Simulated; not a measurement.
**BaHoFe2O5: optical spectrum from first principles**

Aim: the dielectric function of BaHoFe2O5, and the optical constants that follow from it.

Calculated with an electronic-structure code; DFT, PBE, plane-wave PAW, default files, scalar-relativistic, independent-particle optical response without local fields.

In doubt: warnings of the run leave room for a lower electronic state, so energies may not be the lowest and differences between runs may mislead; a part-filled 4f shell, where there is one, can sit in one of many states, so energies may not be the lowest and differences between runs may mislead.

## 1. The starting structure

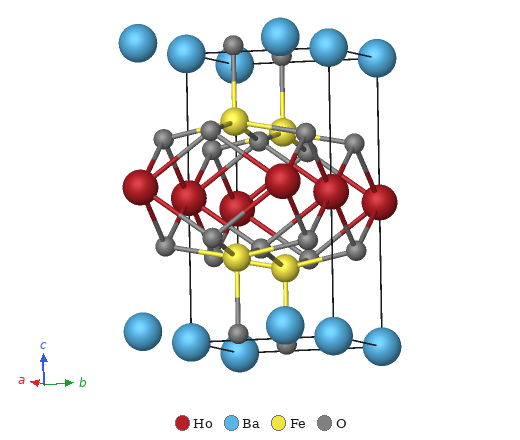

The starting structure, seen slightly off an axis (holmium red, barium blue, iron yellow, oxygen grey). 2×1×1 cells are drawn. Some periodic images of atoms are drawn too.

## 2. Spectrum

The spectrum is a sum over vertical transitions between filled and empty bands at the fixed density, so many empty bands are needed.

File input.yaml:

```yaml
crystal:
  lattice:
    - [3.925658, 0.0, 0.0]
    - [0.0, 3.925658, 0.0]
    - [0.0, 0.0, 7.56186]
  atoms:
    - { symbol: Ho, position: [0.0, 0.0, 0.5], spin: 4.0 }
    - { symbol: Ba, position: [0.0, 0.0, 0.0] }
    - { symbol: Fe, position: [0.5, 0.5, 0.73579], spin: 3.0 }
    - { symbol: Fe, position: [0.5, 0.5, 0.26421], spin: 3.0 }
    - { symbol: O, position: [0.0, 0.5, 0.6857] }
    - { symbol: O, position: [0.0, 0.5, 0.3143] }
    - { symbol: O, position: [0.5, 0.0, 0.6857] }
    - { symbol: O, position: [0.5, 0.0, 0.3143] }
    - { symbol: O, position: [0.5, 0.5, 0.0] }
magnetization:
  spin_polarized: true
kpoints:
  mp_grid: { grid: [6, 6, 3] }
scf:
  occupations: { method: fermi_dirac, width: 0.05 }
hamiltonian:
  xc: pbe
  pseudopotentials: { kind: paw }
output:
  optics:
    e_range: [0, 14]
    de: 0.05
    sigma: 0.1
    nscf_kmesh: { grid: [6, 6, 4] }
    bands: { spectra_wanted_up_to: 14 }
```

Command:

```console
> dft run input.yaml --threads 4 --pin off --max-ram 8192MiB --backend cpu --events-out ev --progress --plain --runs-dir out
```

Numbers of over 12 decimals in the logs are rounded to 6 here.

Log:

```text
Engine: dft, x86_64-unknown-linux-gnu
Pseudopotentials: kind: paw
Pseudopotential: Ho, paw, valence charge 21, recommended cutoff 420 eV (normal), Ho.paw
Pseudopotential: Ba, paw, valence charge 10, recommended cutoff 420 eV (normal), Ba.paw
Pseudopotential: Fe, paw, valence charge 16, recommended cutoff 420 eV (normal), Fe.paw
Pseudopotential: O, paw, valence charge 6, recommended cutoff 420 eV (normal), O.paw
Functional definition: PBE
  parameter kappa = 0.804
  parameter beta = 0.066725
  exchange = pbe_x(kappa = kappa, mu = beta*pi^2/3)
  correlation = pbe_c(beta = beta)
Crystal: 9 atoms, lattice volume = 116.534 Å³
Basis set: ecut = 420 eV, 2305 PW (Γ)
Bands: 62, of which v1, the nominal top of the filled ones, is band 47 counted from 1 (46 counted from 0)
Symmetry: 16 space group operations
Space group: P4/mmm (ITA 123), of the structure as read, at distance tolerance 4.9e-5 Å
Magnetic group: BNS 123.339 (UNI 999), of the structure as read, at distance tolerance 4.9e-5 Å
k-points: 20 of 108
Non-local potential: Ho, projectors of the file, l = 0: 3, l = 1: 2, l = 2: 2, l = 3: 3
Non-local potential: Ba, projectors of the file, l = 0: 3, l = 1: 2, l = 2: 2, l = 3: 2
Non-local potential: Fe, projectors of the file, l = 0: 3, l = 1: 2, l = 2: 3, l = 3: 1
Non-local potential: O, projectors of the file, l = 0: 2, l = 1: 2, l = 2: 1
PAW form: soft (Blöchl's): semilocal exchange-correlation on the pseudo side does not see the compensation charge
PAW one-centre angular grid: Ho, 590 points (default); XC on 64 Gauss nodes
PAW one-centre angular grid: Ba, 194 points (default); XC on 64 Gauss nodes
PAW one-centre angular grid: Fe, 590 points (default); XC on 64 Gauss nodes
PAW one-centre angular grid: O, 110 points (default); XC on 64 Gauss nodes
Initial density: superposition of atomic densities (chi_scale 0.1, normalization cell, long waves kept (reshape's long-wave potential 0.06 eV rms))
Starting moments: Σ|m| = 10 μB on 3 of 9 sites
Initial wavefunctions: pseudopotential atomic-orbital guess
Functional: x = pbe(κ = 0.804, μ = 0.219515), c = pbe(β = 0.066725)
SCF iter   1: F=—  HF=-29083.470326 eV  |F-HF|=—  |Δ(HF+E_count)|=         —  Δρ=7.60e-2 (↑6.29e-2 ↓7.60e-2)  dr2=2.02e1  dr2_m=2.79e-1  M=9.585 μB ∫|m|=9.637 μB  β_m=0.30  ethr=3.10e-3  ⟨swp⟩=8.8  Hψ=11914  notcnv=0  defer=42
Mixer restart at iter 1: flushing history
preconditioner: auto → Kerker (q_TF=auto, 2.628 Å⁻¹)  [metal: Δε(μ)=0.020 eV  Ē_g=11.687 eV  σ=0.050 eV  W_gap=0.10  n_scr=38 (ndim 8)  ℏωp=29.8 eV  f_vac=0.000  D(μ)=3.54/eV (n_scr^D=28)]
spin=Collinear: Kerker preconditioning applied to the charge; magnetization (m = ρ↑ − ρ↓) channel mixes plain (no charge-response kernel on spin).
SCF iter   2: F=—  HF=-29074.812731 eV  |F-HF|=—  |Δ(HF+E_count)|=    8.66e0  Δρ=2.74e-2 (↑2.62e-2 ↓2.74e-2)  dr2=2.86e0  dr2_m=1.54e-1  M=9.811 μB ∫|m|=9.868 μB  β_m=0.35  ethr=3.10e-3  ⟨swp⟩=3.2  Hψ=5598  notcnv=0  defer=205
SCF iter   3: F=—  HF=-29073.281080 eV  |F-HF|=—  |Δ(HF+E_count)|=    1.53e0  Δρ=3.80e-2 (↑2.32e-2 ↓3.80e-2)  dr2=1.83e0  dr2_m=7.08e-1  M=10.790 μB ∫|m|=10.824 μB  β_m=0.67  ethr=3.08e-3  ⟨swp⟩=3.0  Hψ=3359  notcnv=0  defer=163
SCF iter   4: F=—  HF=-29073.483527 eV  |F-HF|=—  |Δ(HF+E_count)|=   2.02e-1  Δρ=6.17e-2 (↑3.02e-2 ↓6.17e-2)  dr2=3.13e0  dr2_m=1.96e0  M=11.937 μB ∫|m|=11.969 μB  β_m=0.19  ethr=1.96e-3  ⟨swp⟩=3.3  Hψ=4398  notcnv=0  defer=158
SCF iter   5: F=—  HF=-29073.237516 eV  |F-HF|=—  |Δ(HF+E_count)|=   2.46e-1  Δρ=2.44e-2 (↑2.17e-2 ↓2.44e-2)  dr2=1.02e0  dr2_m=4.27e-1  M=11.470 μB ∫|m|=11.493 μB  β_m=0.31  ethr=1.96e-3  ⟨swp⟩=2.7  Hψ=4088  notcnv=0  defer=143
SCF iter   6: F=—  HF=-29072.786774 eV  |F-HF|=—  |Δ(HF+E_count)|=   4.51e-1  Δρ=1.85e-2 (↑9.83e-3 ↓1.85e-2)  dr2=9.04e-1  dr2_m=8.25e-2  M=12.016 μB ∫|m|=12.069 μB  β_m=0.47  ethr=1.10e-3  ⟨swp⟩=3.4  Hψ=5318  notcnv=0  defer=143
[...]
SCF 1 converged in 52 iterations: F = -29073.667324 eV  dr2 = 1.11e-12
[...]
Symmetry: 8 space group operations
k-points: 26 of 108
[...]
spin=Collinear: Kerker preconditioning applied to the charge; magnetization (m = ρ↑ − ρ↓) channel mixes plain (no charge-response kernel on spin).
[...]
iteration 15: the lowest order of the open f orbitals that was found in this iteration's bands is taken; the next order that was found lies 54 meV over it there
[...]
SCF 2 converged in 40 iterations: F = -29073.704803 eV  dr2 = 1.34e-12
WARN: an SCF from ferrimagnetic starting moments (4.00, 0.00, -3.49, 3.49, 0.00, 0.00, 0.00, 0.00, 0.00 Bohr magnetons, atom by atom) was not made, by what the run has read of turns of its moments that order reads lower: the deck asks for what bars it, or types moments that do (magnetization.spin_polarized, in the input reference, names some of the keys), or the run goes by scf.lower_state_search: light, the default, which as a rule tries one only behind a close that has lost an order of both signs, or on which an open d or half-filled 4f shell of a PAW file has lost a moment that was set nearer to Hund's than to what is left; [rest of the remark cut]
WARN: an SCF from ferrimagnetic starting moments (4.00, 0.00, -3.48, 3.48, 0.00, 0.00, 0.00, 0.00, 0.00 Bohr magnetons, atom by atom) was not made, by what the run has read of turns of its moments that order reads lower: the deck asks for what bars it, or types moments that do (magnetization.spin_polarized, in the input reference, names some of the keys), or the run goes by scf.lower_state_search: light, the default, which as a rule tries one only behind a close that has lost an order of both signs, or on which an open d or half-filled 4f shell of a PAW file has lost a moment that was set nearer to Hund's than to what is left; [rest of the remark cut]
NSCF: frozen V_eff on 39 k-points
output.optics: what the bands over the 99 summed would add to eps1, eps2 and the energy-loss function is held between a lower and an upper bound (9 Lanczos steps). eps1, eps2 and their loss function (loss_summed_bands) are given on every row as the summed bands alone make them. Along an axis, on a row where the two bounds hold the loss function to about 1 % of the greater of itself and 0.5 % of |1/eps|, its cell (loss_completed) is given, with the completed eps1 and eps2 that it is formed of (a cell that is left empty reads nan in the table and null in the record). The two bounds hold it so along every axis on all 280 rows up to 14.000 eV. [rest of the remark cut]
SCF converged after 40 iterations
Magnetization: 11.9932 μB (52.4966 up, 40.5034 down)
Absolute magnetization: 12.0617 μB (∫|ρ↑−ρ↓|, with the PAW one-centre terms)
Spin contamination: 0.0664 ħ² per cell (⟨S²⟩ above its minimum at these occupations)
Per-site moments (μB) at R_I (Å): [(3.787821, 0.995534), (-0.00502827, 1.145042), (3.237026, 0.824142), (3.237026, 0.824142), (0.177774, 0.824605), (0.177774, 0.824605), (0.177774, 0.824605), (0.177774, 0.824605), (0.273790, 0.824142)]
Free energy (F): -29073.704803 eV
Harris-Foulkes:  -29073.704803 eV  (|F-HF|=3.64e-12)
Internal energy: -29073.653544 eV  (E = F + TS)
E sigma→0 (E₀):  -29073.679174 eV
Entropy (-TS):   -0.051258 eV (-5.695 meV/atom)
Fermi energy:    12.933052 eV
--- Per-component energies (eV) ---
  E_band       = -525.271990
  E_kinetic    = 2099.447780
  E_local      = -11788.922468  (includes V_loc(G=0)·N_el)
  E_nonlocal   = 1364.093767
  E_hartree    = 4972.033387
  E_xc         = -967.122543
  E_vxc        = -1132.841195  (∫ρ·V_xc dr)
  E_paw        = -15746.599733  (= ΣΔE_a)
  E_vpaw       = -1011.130120  (= ΣTr[D̂ρ^β])
  E_aug_tail   = 0.013507  (compensation charges beyond the density's cutoff)
  E_ewald      = -9006.597242
  E_smearing   = -0.051258  (= −TS)
  E_closure    = 0.000000  (closes the sum)
  Σ components = -29073.704803   (vs F -29073.704803, Δ=0.00e0)
--- Band table (eV; the first three rows and the last of 52) ---
  k-point 0 ↑: bands = [... 43 lower, 10.3644, 10.3895, 10.3969, 10.4216, 10.5385, 10.7968, 11.2906, 11.2952, ... 11 higher]
  k-point 1 ↑: bands = [... 43 lower, 10.2005, 10.2258, 10.6492, 10.6722, 10.6999, 10.8097, 11.2583, 11.2736, ... 11 higher]
  k-point 2 ↑: bands = [... 43 lower, 10.2424, 10.2647, 10.4066, 10.4281, 10.6049, 10.6373, 11.2374, 11.4999, ... 11 higher]
  k-point 25 ↓: bands = [... 43 lower, 13.4756, 13.5648, 13.7013, 13.8623, 13.8726, 13.8823, 14.0075, 14.0540, ... 11 higher]
```

The job ended after 33 min (4 threads of Intel Xeon at 2.50GHz (Skylake/Cascade Lake), shared host; peak memory 4 GiB).

Reading the cycles: dr2 is the Hartree energy of the density residual (eV), the measure of convergence; HF is the Harris–Foulkes estimate of the energy, which meets the free energy F at convergence.

Numbers from this step:

| Property | Result |
| --- | --- |
| magnetization | 11.99 μB |
| absolute magnetization | 12.06 μB |
| main peak of the optical conductivity above 1 eV, first axis | 10.33 eV |
| Drude plasma energy, first axis | 3.076 eV |
| bands summed | 99 |
| spectra valid up to | 22.31 eV |
| program's estimate of the k-sum error in Im epsilon | 0.14 % |
| electrons in the f-sum | 45.37 |

The Im ε has structure finer than the step of the table below, so its rows give means over 1 eV, whole bins alone (the curve runs from 0.3 to 14 eV). Peaks (eV: height): E ∥ x or y 3.5: 4.54, 6.5: 5.35, 8.0: 4.28; E ∥ z 0.7: 27.0, 7.0: 5.06.

Table of Im ε by photon energy; means over each step:

```tsv
photon energy (eV)	E ∥ x or y	E ∥ z
1	6.25	14.0
2	1.52	1.15
3	3.56	2.21
4	3.02	2.27
5	2.58	2.25
6	3.55	3.33
7	4.29	4.45
8	4.11	4.08
9	3.90	3.96
10	4.06	3.94
11	2.74	2.96
12	1.67	1.50
13	1.55	1.50
```

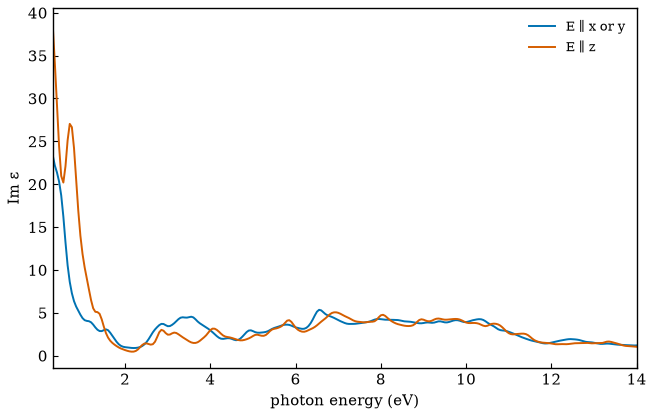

Im ε against photon energy.

The Re ε by photon energy:

```tsv
photon energy (eV)	E ∥ x or y	E ∥ z
1	-7.39	-6.51
2	1.94	1.92
3	4.53	3.99
4	2.36	4.76
5	3.97	4.80
6	3.77	3.49
7	2.41	3.26
8	2.38	2.70
9	1.77	2.02
10	1.02	0.671
11	-0.345	-0.368
12	0.721	0.264
13	0.572	0.923
14	1.22	1.04
```

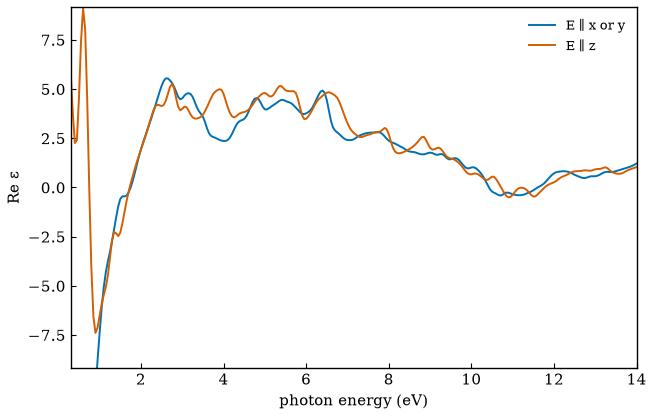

Re ε against photon energy. Below 1 eV the curve runs off the scale.

The loss function −Im 1/ε at q → 0 has structure finer than the step of the table below, so its rows give means over 1 eV, whole bins alone (the curve runs from 0.3 to 14 eV). Peaks (eV: height): E ∥ x or y 1.8: 0.596, 4.0: 0.209, 11.8: 0.661, 13.1: 0.591; E ∥ z 1.8: 0.759, 12.1: 0.691, 13.7: 0.600.

The loss function −Im 1/ε at q → 0 by energy loss; means over each step:

```tsv
energy loss (eV)	E ∥ x or y	E ∥ z
1	0.100	0.0854
2	0.250	0.260
3	0.0987	0.101
4	0.171	0.0986
5	0.106	0.0855
6	0.117	0.112
7	0.166	0.139
8	0.181	0.183
9	0.216	0.198
10	0.232	0.244
11	0.374	0.344
12	0.540	0.613
13	0.546	0.496
```

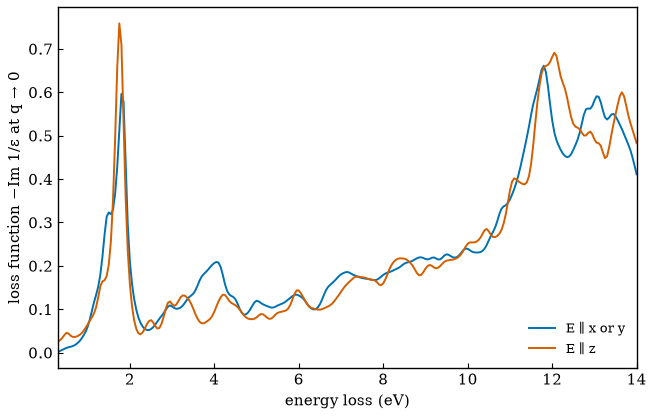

Loss function −Im 1/ε at q → 0, plotted against energy loss.

Refractive index n and extinction k against photon energy:

```tsv
photon energy (eV)	n, E ∥ x or y	k, E ∥ x or y	n, E ∥ z	k, E ∥ z
2	1.43	0.346	1.41	0.231
4	1.75	0.841	2.28	0.656
6	2.09	0.788	2.03	0.804
8	1.90	1.12	2.02	1.17
10	1.59	1.23	1.52	1.28
12	1.10	0.696	0.924	0.768
14	1.21	0.497	1.12	0.465
```

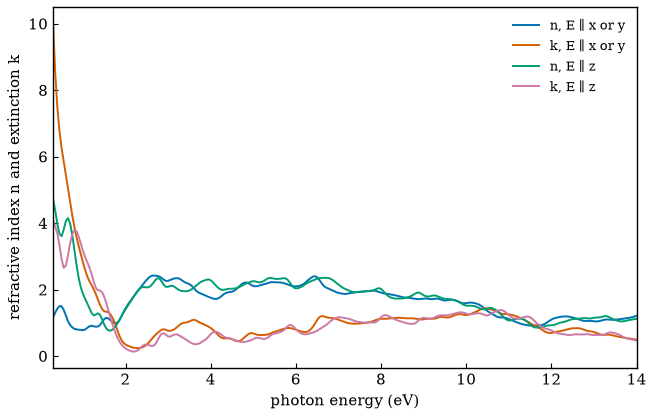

Refractive index n and extinction k against photon energy.

The reflectivity at normal incidence has structure finer than the step of the table below, so its rows give means over 1 eV, whole bins alone (the curve runs from 0.3 to 14 eV). Peaks (eV: height): E ∥ x or y 3.3: 22.2, 6.5: 24.8, 10.5: 28.5, 12.7: 13.8; E ∥ z 0.9: 61.1, 10.8: 28.6.

The reflectivity at normal incidence by photon energy; means over each step:

```tsv
photon energy (eV)	E ∥ x or y (%)	E ∥ z (%)
1	66.9	53.7
2	14.0	14.3
3	20.4	15.2
4	16.0	15.5
5	16.2	16.2
6	19.2	18.8
7	21.2	22.1
8	20.8	20.7
9	20.8	20.5
10	24.0	23.7
11	26.1	25.1
12	13.4	14.9
13	10.9	8.98
```

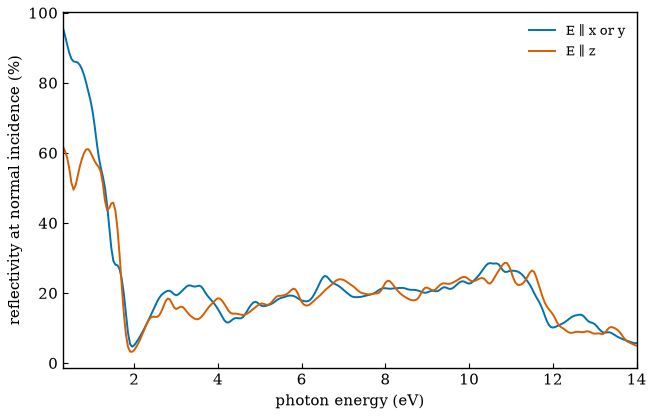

Reflectivity at normal incidence, plotted against photon energy.

Optical constants at common wavelengths, from n + ik = √ε:

```tsv
wavelength (nm)	n xy	k xy	R (%) xy	1/α xy	n z	k z	R (%) z	1/α z
1550	0.82	3.888	82.2	32 nm	3.20	3.785	60.0	33 nm
633	1.33	0.389	4.7	130 nm	1.32	0.275	3.3	184 nm
532	2.02	0.243	12.0	174 nm	2.02	0.219	11.9	193 nm
450	2.41	0.697	20.4	51 nm	2.34	0.475	17.8	75 nm
405	2.29	0.760	19.7	42 nm	2.11	0.592	15.8	54 nm
365	2.22	1.005	21.9	29 nm	1.95	0.514	13.0	57 nm
308	1.74	0.816	14.8	30 nm	2.25	0.684	18.4	36 nm
```

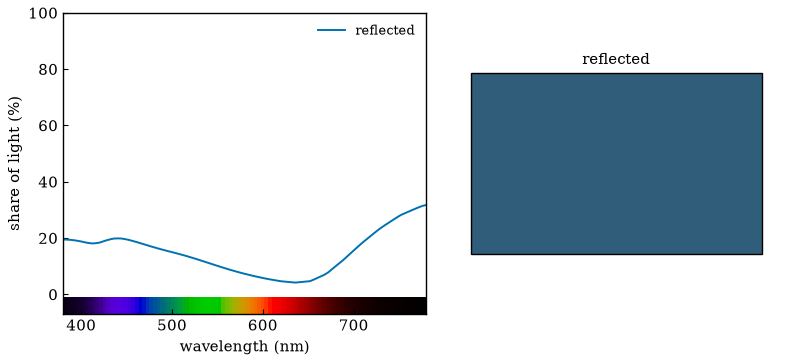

Light reflected across the visible range, with the colour that it makes of daylight (sRGB).

A polished face would reflect 10 % of daylight and look blue (CIE x = 0.225, y = 0.255 under D65).

## 3. Summary of results

| Quantity | Value |
| --- | --- |
| main peak of the optical conductivity above 1 eV, first axis | 10.3 eV |
| Drude plasma energy, first axis | 3.08 eV |

In words: At this level (PBE, independent particles) BaHoFe2O5 is a metal with a Drude plasma energy of 3.1 eV along x, 3.1 eV along y and 0.9 eV along z; it reflects 10 % at 550 nm for E ∥ x. Along x the bare Drude plasma energy is 3.1 eV; Re ε first rises through zero at 1.75 eV, far lower, because interband transitions screen the carriers. A polished face would reflect 10 % of daylight and look blue (CIE x = 0.225, y = 0.255 under D65). In the base run ε includes the program's bounded estimate of what the bands above those summed add. The carriers' part of the response depends strongly on the k-mesh. Open f shells are treated without a Hubbard term, which puts f bands too near the Fermi level. Spin-orbit coupling is left out although heavy atoms are present. The magnetic state comes from one start and need not be the lowest. The Fermi-Dirac width of 0.05 eV acts as an electron temperature of 580 K in the carriers' term.

[Logs are printed without paths, hosts, clocks, repeated set-up lines and the standing remarks that a program may print on its own settings, such as how far it seeks lower states.]

[Hosts, paths, dates, database ids (printed as entryN), source tags and the programs' standing remarks are cut or masked in the printed files.]
